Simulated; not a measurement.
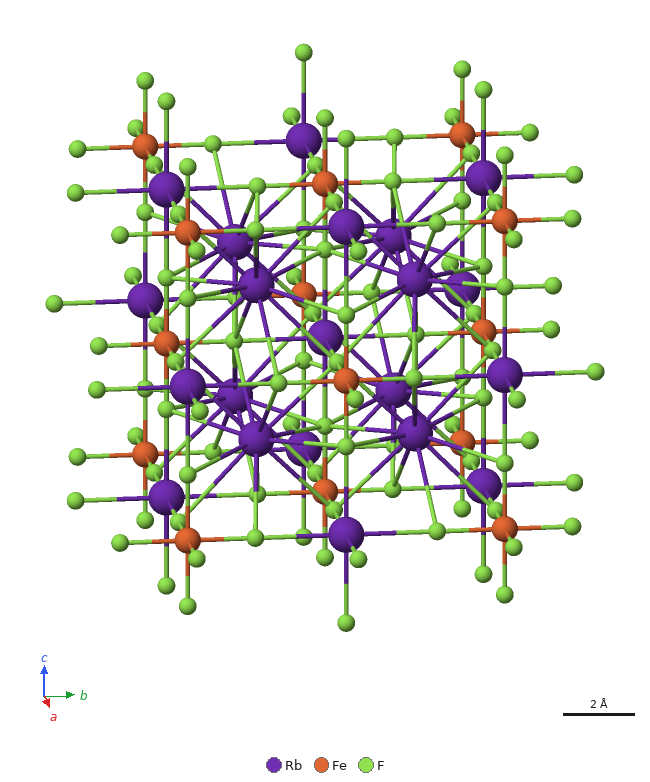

Figure 1. The structure (ball-and-stick view of the cell 4 times as large as that of the calculation, set on its symmetry axes, seen at an oblique angle; bonded neighbours outside the cell are drawn too).

**Rb3FeF6: single-point calculation**

- system: Rb3FeF6 (Fm-3m, 10 atoms in the cell)
- method: DFT PBE+U, scalar-relativistic, plane waves, PAW, Ueff = 5.3 eV on Fe d, spin-polarised

The structure derives from a Materials Project entry. Figures and captions count atoms from 1; the log counts them from 0 in places.

**The program's output**
```
Warning: checkpoint.read: spin seed differs: saved c253b128fa41…, current a24ef1f23eff…; the loaded state replaces the seed-built initial guess (but the starting_ns of a DFT+U solve that opens without the state's occupation matrices), so the run may converge into the producing seed's basin, or, where the symmetry group that follows from this deck's starting moments and starting_ns does not hold the saved magnetisation, lose that magnetisation at its first build. Where atoms have moved since the state was saved, this difference can also decide whether moments are moved with them. A self-consistent run of this deck without the state starts from its starting moments and, under a DFT+U term, its starting_ns
Rb: projections on atomic orbitals take those of the free atom [Ar 3d10] 4s2 4p6 5s1, of charge +0.00 (hamiltonian.pseudopotentials.projection_atoms); the dataset's partial waves leave at most 2.5e-6 of an orbital's norm unspanned inside its sphere
Fe: projections on atomic orbitals take those of the free atom [Ne] 3s2 3p6 3d6 4s2, of charge +0.00 (hamiltonian.pseudopotentials.projection_atoms); the dataset's partial waves leave at most 1.1e-6 of an orbital's norm unspanned inside its sphere
F: projections on atomic orbitals take those of the free atom [He] 2s2 2p5, of charge +0.00 (hamiltonian.pseudopotentials.projection_atoms); the dataset's partial waves leave at most 1.6e-8 of an orbital's norm unspanned inside its sphere
scf.n_extra_bands = 14 over 43 filled bands (N_el = 85.0): the run solves 57 bands
Engine: dft, aarch64-unknown-linux-gnu
Pseudopotentials: kind: paw
Pseudopotential: Rb, paw, valence charge 9, recommended cutoff 420 eV (normal), Rb.paw
Pseudopotential: Fe, paw, valence charge 16, recommended cutoff 420 eV (normal), Fe.paw
Pseudopotential: F, paw, valence charge 7, recommended cutoff 420 eV (normal), F.paw
Functional definition: PBE
  parameter kappa = 0.804
  parameter beta = 0.06672455060314922
  exchange = pbe_x(kappa = kappa, mu = beta*pi^2/3)
  correlation = pbe_c(beta = beta)
Crystal: 10 atoms, lattice volume = 186.138 Å³
Basis set: ecut = 420 eV, 3695 PW (Γ), exchange–correlation on 90×90×90 points (8 copies of the dense FFT grid, shifted against one another)
Bands: 57, of which v1, the nominal top of the filled ones, is band 43 counted from 1 (42 counted from 0)
Symmetry: 48 space group operations
Space group: Fm-3m (ITA 225), of the structure as read, at distance tolerance 5.7e-5 Å
Magnetic group: BNS 225.116 (UNI 1618), of the structure as read, at distance tolerance 5.7e-5 Å
k-points: 16 of 216
Non-local potential: Rb, projectors of the file, l = 0: 3, l = 1: 2, l = 2: 2
Non-local potential: Fe, projectors of the file, l = 0: 3, l = 1: 2, l = 2: 3, l = 3: 1
Non-local potential: F, projectors of the file, l = 0: 2, l = 1: 2, l = 2: 1
PAW form: soft (Blöchl's): semilocal exchange-correlation on the pseudo side does not see the compensation charge
PAW one-centre angular grid: Rb, 110 points (default); XC on 64 Gauss nodes
PAW one-centre angular grid: Fe, 590 points (default); XC on 64 Gauss nodes
PAW one-centre angular grid: F, 110 points (default); XC on 64 Gauss nodes
Initial density: read from a saved state, or passed on in memory by an earlier SCF of this step, an earlier step, the calling program or the single point that the run made first
Starting moments: Σ|m| = 4.59 μB on 8 of 10 sites; this step starts from the density that it was given
Initial wavefunctions: pseudopotential atomic-orbital guess
Functional: x = pbe(κ = 0.804, μ = 0.2195149727645171), c = pbe(β = 0.06672455060314922)
iter 1 solved again at ethr=1.41e-7 eV; its pass at ethr=3.10e-3 eV (dr2=1.19e-4 eV) is discarded
SCF iter   1: F=—  HF=-19140.065953 eV  |F-HF|=—  |Δ(HF+E_count)|=         —  Δρ=1.41e-6 (↑9.68e-7 ↓1.41e-6)  dr2=1.01e-8  dr2_m=1.44e-10  M=5.000 μB ∫|m|=5.024 μB  β_m=0.30  ethr=1.41e-7  ⟨swp⟩=4.3  Hψ=13391  notcnv=0
eigensolver tolerance schedule: the retry pair's looser diagonalisation over-reported the residual by 11879.96 of it (diagonalisation noise at 1.17 of the residual, at the tolerance the schedule requests for it); recorded, not acted on — ethr = c·dr2/N_el stays at c = 1.0e-1
preconditioner: auto → Resta (q_TF=auto, 2.394 Å⁻¹)  ε∞=3.1  [insulator: Δε(μ)=3.856 eV  Ē_g=16.481 eV  σ=0.050 eV  W_gap=1.00  n_scr=50 (ndim 8)  ℏωp=23.9 eV  f_vac=0.130  D(μ)=0.00/eV (n_scr^D=0)  ε∞_Penn≈3.1]
spin=Collinear: Resta preconditioning applied to the charge; magnetization (m = ρ↑ − ρ↓) channel mixes plain (no charge-response kernel on spin).
SCF iter   2: F=—  HF=-19140.066118 eV  |F-HF|=—  |Δ(HF+E_count)|=   1.65e-4  Δρ=2.33e-7 (↑2.33e-7 ↓2.07e-7)  dr2=2.74e-10  dr2_m=1.70e-12  M=5.000 μB ∫|m|=5.024 μB  β_m=0.29  ethr=1.18e-11  ⟨swp⟩=8.7  Hψ=8382  notcnv=0
SCF iter   3: F=-19140.066118 eV  HF=-19140.066118 eV  |F-HF|=5.46e-11  |Δ(HF+E_count)|=  5.82e-11  Δρ=1.07e-7 (↑1.07e-7 ↓9.52e-8)  dr2=7.77e-11  dr2_m=9.42e-13  M=5.000 μB ∫|m|=5.024 μB  ethr=1.00e-12  ⟨swp⟩=1.0  Hψ=3794  notcnv=0
SCF 1 converged in 3 iterations: F = -19140.066118 eV  dr2 = 7.77e-11
  greatest PAW one-centre occupation: 1.002 electrons in one spin orbital (limit 2), on the Fe atom at site 3 (counted from 0), in its partial waves of l = 1
SCF converged after 3 iterations
Magnetization: 5.0000 μB (45.0000 up, 40.0000 down)
Absolute magnetization: 5.0239 μB (∫|ρ↑−ρ↓|, with the PAW one-centre terms)
Spin contamination: 0.0026 ħ² per cell (⟨S²⟩ above its minimum at these occupations)
Per-site moments (μB) at R_I (Å): [(0.0005450961170152738, 1.3288761367283857), (0.0005450961170148219, 1.3288761367283854), (0.008188511096674678, 1.0712940485433418), (4.042883522863932, 0.7980630564566583), (0.08506173890698593, 0.7980630564566583), (0.08506173890698605, 0.7980630564566584), (0.0850617389069863, 0.7980630564566583), (0.08506173890698597, 0.7980630564566584), (0.08506173890698587, 0.7980630564566583), (0.08506173890698589, 0.7980630564566584)]
Free energy (F): -19140.066118 eV
Harris-Foulkes:  -19140.066118 eV  (|F-HF|=5.46e-11)
Internal energy: -19140.066118 eV  (E = F + TS)
E sigma→0 (E₀):  -19140.066118 eV
Fermi energy:    4.729436 eV
--- Per-component energies (eV) ---
  E_band       = -890.246968
  E_kinetic    = 2153.371734
  E_local      = -9855.826745  (includes V_loc(G=0)·N_el)
  E_nonlocal   = 1185.028770
  E_hartree    = 3808.302511
  E_xc         = -989.181870
  E_vxc        = -1176.817678  (∫ρ·V_xc dr)
  E_hubbard    = 1.512953  (on-site DFT+U / exact-exchange correction)
  E_vhub       = -11.908745  (the Hubbard potential's part of the band-sum identity)
  E_paw        = -10421.749529  (= ΣΔE_a)
  E_vpaw       = -800.712686  (= ΣTr[D̂ρ^β])
  E_aug_tail   = 0.014054  (compensation charges beyond the density's cutoff)
  E_ewald      = -5021.537996
  E_smearing   = -0.000000  (= −TS)
  E_closure    = 0.000000  (closes the sum)
  Σ components = -19140.066118   (vs F -19140.066118, Δ=0.00e0)
--- Forces (eV/Å), atoms counted from 1 ---
  atom   1  Rb     0.00000000     0.00000000     0.00000000
  atom   2  Rb     0.00000000     0.00000000     0.00000000
  atom   3  Rb     0.00000000    -0.00000000    -0.00000000
  atom   4  Fe     0.00000000    -0.00000000    -0.00000000
  atom   5  F      0.36352382     0.00000000     0.00000000
  atom   6  F     -0.36352382    -0.00000000    -0.00000000
  atom   7  F     -0.00000000     0.36352382     0.00000000
  atom   8  F      0.00000000    -0.36352382     0.00000000
  atom   9  F     -0.00000000     0.00000000     0.36352382
  atom  10  F     -0.00000000     0.00000000    -0.36352382
  max |Σ_I F_I| component: 1.81e-19 eV/Å
--- Band table (eV; the first three rows and the last of 32) ---
  k-point 0 ↑: bands = ["-87.7568", "-53.6949", "-53.6949", "-53.6949", "-21.3435", "-21.3132", "-20.2283", "-17.9680", "-17.6950", "-17.6950", "-17.6528", "-17.6528", "-17.6528", "-5.5581", "-5.5581", "-5.5581", "-5.4380", "-5.4380", "-5.4380", "-4.4803", "-4.4803", "-4.4803", "-3.9406", "-3.9406", "-3.7321", "-3.7321", "-3.7321", "-1.3320", "0.2643", "0.2643", "0.2643", "1.0708", "1.0708", "1.0708", "1.2845", "1.2845", "1.2845", "1.4120", "1.4120", "1.4120", "1.7800", "1.7800", "1.7800", "2.4398", "2.4398", "8.1481", "10.7794", "10.7794", "11.6162", "11.6162", "11.6162", "12.0430", "12.0430", "12.0430", "13.5293", "14.0904", "14.0904"]
  k-point 1 ↑: bands = ["-87.7568", "-53.6949", "-53.6949", "-53.6949", "-21.3404", "-21.3146", "-20.2276", "-17.9953", "-17.7000", "-17.7000", "-17.6479", "-17.6479", "-17.6294", "-5.5467", "-5.5467", "-5.5366", "-5.4396", "-5.4396", "-5.4098", "-4.5678", "-4.5678", "-4.5149", "-3.8118", "-3.8118", "-3.7462", "-3.7363", "-3.7363", "-1.2286", "0.1666", "0.1666", "0.1745", "1.0540", "1.0786", "1.0786", "1.2585", "1.2585", "1.2987", "1.3176", "1.3700", "1.3700", "1.7616", "1.7616", "1.7646", "2.5455", "2.5455", "8.4408", "10.9297", "10.9297", "11.5119", "11.7133", "11.7133", "11.9210", "12.0540", "12.0540", "13.4226", "13.8016", "13.8016"]
  k-point 2 ↑: bands = ["-87.7568", "-53.6949", "-53.6949", "-53.6949", "-21.3331", "-21.3185", "-20.2260", "-18.0419", "-17.7081", "-17.7081", "-17.6403", "-17.6403", "-17.5908", "-5.5258", "-5.5258", "-5.4696", "-5.4402", "-5.4402", "-5.3800", "-4.6867", "-4.6867", "-4.5768", "-3.7725", "-3.7457", "-3.7457", "-3.6049", "-3.6049", "-0.9828", "-0.0504", "-0.0280", "-0.0280", "1.0255", "1.0981", "1.0981", "1.1327", "1.1958", "1.1958", "1.3194", "1.3194", "1.3304", "1.7239", "1.7239", "1.7299", "2.7228", "2.7228", "9.1966", "11.0968", "11.3337", "11.3337", "11.7290", "11.8720", "11.8720", "12.0913", "12.0913", "13.1955", "13.2918", "13.2918"]
  k-point 15 ↓: bands = ["-82.4963", "-48.5629", "-48.5629", "-48.5629", "-21.3250", "-21.3206", "-20.2126", "-17.8798", "-17.4872", "-17.4843", "-17.4660", "-17.3924", "-17.3417", "-5.5069", "-5.4818", "-5.4633", "-5.4044", "-5.3566", "-5.3406", "-4.4836", "-4.4729", "-4.4642", "-0.8421", "-0.1257", "0.0008", "0.1725", "0.2772", "0.2941", "0.3901", "0.4103", "0.4396", "1.2984", "1.3433", "1.3769", "1.4429", "1.4926", "1.5410", "1.6843", "1.7670", "1.8607", "6.6792", "6.7197", "6.7367", "7.2862", "7.3971", "10.4858", "10.7927", "11.3656", "11.3915", "11.6280", "12.1164", "12.2956", "12.4271", "12.9568", "13.0153", "13.2556", "13.6138"]
Occupation matrices written to [file]
--- Löwdin populations: 10 sites ---
  site symbol       q [e]    m [muB]
     0     Rb      8.1391     0.0022
     1     Rb      8.1391     0.0022
     2     Rb      8.1280     0.0062
     3     Fe     14.1233     4.2512
     4      F      7.6867     0.1171
     5      F      7.6867     0.1171
     6      F      7.6867     0.1171
     7      F      7.6867     0.1171
     8      F      7.6867     0.1171
     9      F      7.6867     0.1171
  spilling = 0.004120 (of n_electrons = 85.000000)
--- Band densities, each state counted as filled ---
  window                                       electrons  max residual (eV)  cut levels
  e_range: [-2.53, -1.92]            2.000000 + 0.000000             2.3e-6           0
  e_range: [1.92, 2.53]              0.000000 + 3.000000             1.7e-4           0
  e_range: [2.51, 2.76]              0.000000 + 2.000000             1.2e-4           0
  e_range: [1.9, 2.04]               0.000000 + 3.000000             1.7e-4           0
  e_range: [-2.37, -1.9]             2.000000 + 0.000000             2.3e-6           0
  e_range: [-3.92, -2.8]            12.000000 + 9.000000             2.3e-6           0
```

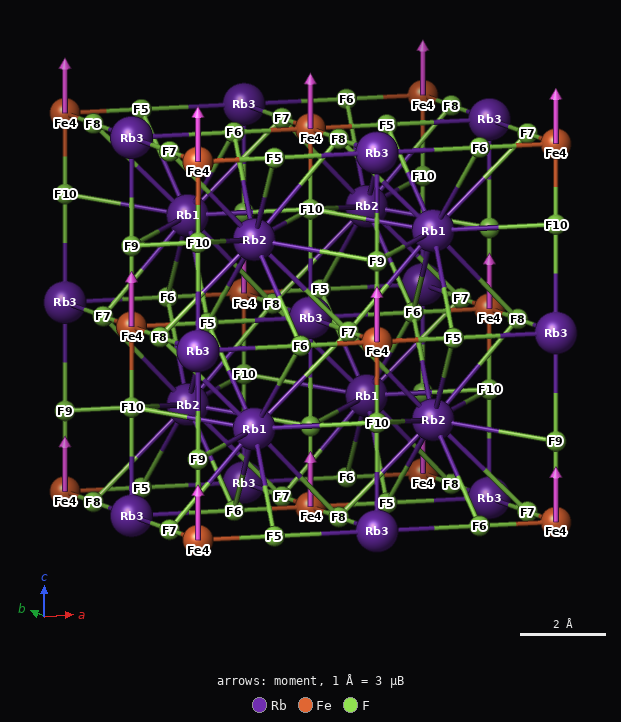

Figure 2. Magnetic moments of the sites as pink arrows (ball-and-stick view of the cell 4 times as large as that of the calculation, set on its symmetry axes, seen slightly off an axis; atoms are numbered from 1 in the order of the input); small moments hardly show. The run is collinear, so the axis drawn is arbitrary. Site moments: Fe4 (4.04 μB); all 6 F atoms (0.09 μB). They are counted near the atoms and needn't add up to the moment of the cell.

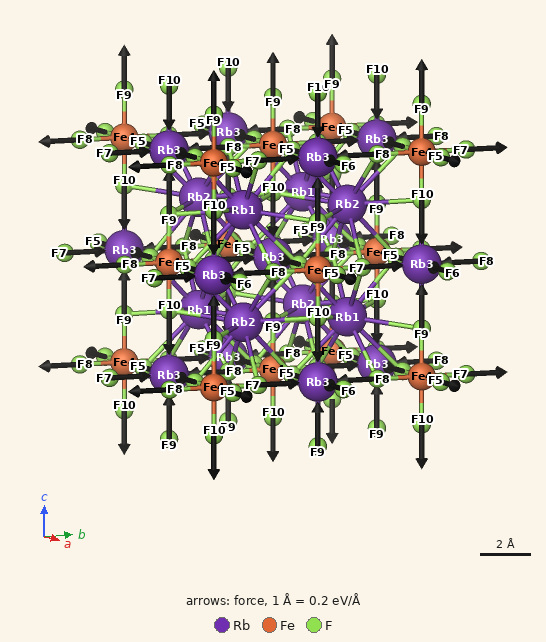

Figure 3. Forces on the atoms as black arrows (ball-and-stick view of the cell 4 times as large as that of the calculation, set on its symmetry axes, seen slightly off an axis; bonded neighbours outside the cell are drawn too; atoms are numbered from 1 in the order of the input). The largest act on all 6 F atoms (0.36 eV/Å). The geometry is not a stationary point of this energy.

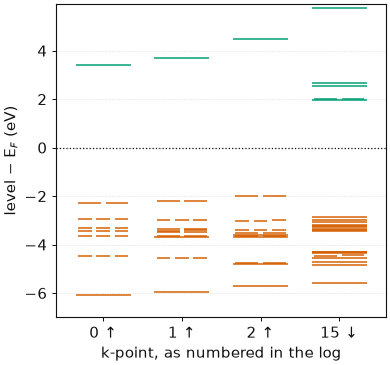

Figure 4. Kohn–Sham levels near the Fermi level (dotted) at the few k-points that the log prints; levels within 0.02 eV of each other stand side by side. Among these points the highest filled and lowest empty levels are 3.96 eV apart; the gap on the full mesh, 3.86 eV, has an edge at a point that isn't printed.

The run was set up as follows.

**The input**
```yaml
crystal:
  lattice:
    - [0.0, 4.5317748, 4.5317748]
    - [4.5317748, 0.0, 4.5317748]
    - [4.5317748, 4.5317748, 0.0]
  atoms:
    - { symbol: Rb, position: [0.25, 0.25, 0.25] }
    - { symbol: Rb, position: [0.75, 0.75, 0.75] }
    - { symbol: Rb, position: [0.5, 0.5, 0.5], spin: 0.01 }
    - { symbol: Fe, position: [0.0, 0.0, 0.0], spin: 4.04 }
    - { symbol: F, position: [0.78654077, 0.21345923, 0.21345923], spin: 0.09 }
    - { symbol: F, position: [0.21345923, 0.78654077, 0.78654077], spin: 0.09 }
    - { symbol: F, position: [0.21345923, 0.78654077, 0.21345923], spin: 0.09 }
    - { symbol: F, position: [0.78654077, 0.21345923, 0.78654077], spin: 0.09 }
    - { symbol: F, position: [0.21345923, 0.21345923, 0.78654077], spin: 0.09 }
    - { symbol: F, position: [0.78654077, 0.78654077, 0.21345923], spin: 0.09 }
magnetization:
  spin_polarized: true
basis:
  ecutwfc: 420
  fft_grid_basis: typed
kpoints:
  mp_grid: { grid: [6, 6, 6] }
hamiltonian:
  xc: pbe
  hubbard: { sites: [{ species: Fe, l: d, u_eff: 5.3 }] }
  pseudopotentials: { kind: paw }
scf:
  occupations: { method: gaussian, width: 0.05 }
  n_extra_bands: 14
output:
  forces: true
  stress: false
  eigenvalues: true
  bader: false
  write_density: false
  volumetric_format: npy
  populations: true
  band_densities:
    - { e_range: [-2.53, -1.92] }
    - { e_range: [1.92, 2.53] }
    - { e_range: [2.51, 2.76] }
    - { e_range: [1.9, 2.04] }
    - { e_range: [-2.37, -1.9] }
    - { e_range: [-3.92, -2.8] }
  dos:
    e_range: [-30, 8]
    de: 0.02
    method: { smearing: { sigma: 0.03, scheme: gaussian } }
    projected: { site_lists: { F: [F], Fe: [Fe], Rb: [Rb] } }
checkpoint:
  read: start.run
  write: ck
  compress: false
  write_wavefunctions: false
  write_every: 100000
```

Launch command:
```bash
dft run input.yaml --threads 2 --pin off --max-ram 4096MiB --backend cpu --events-out ev --progress --plain --runs-dir out
```

**Results in brief**

- outcome: converged
- space group (tolerance 0.01 Å): Fm-3m (225)
- electrons treated: 85
- free energy: −19140.0661 eV
- Fermi energy: 4.729 eV
- gap on the k-point mesh: 3.86 eV
- net moment of the cell: 5.00 μB
- integrated absolute moment: 5.02 μB
- largest force (length of the vector): 0.364 eV/Å
- hardware: 2 threads of Arm Neoverse N1, 98 GiB of memory available, shared host
- wall time: 20 s (CPU time 37 s)
- peak memory: 0.68 GiB

**Notes**

Warnings of the run: the state was not tested for a lower one.
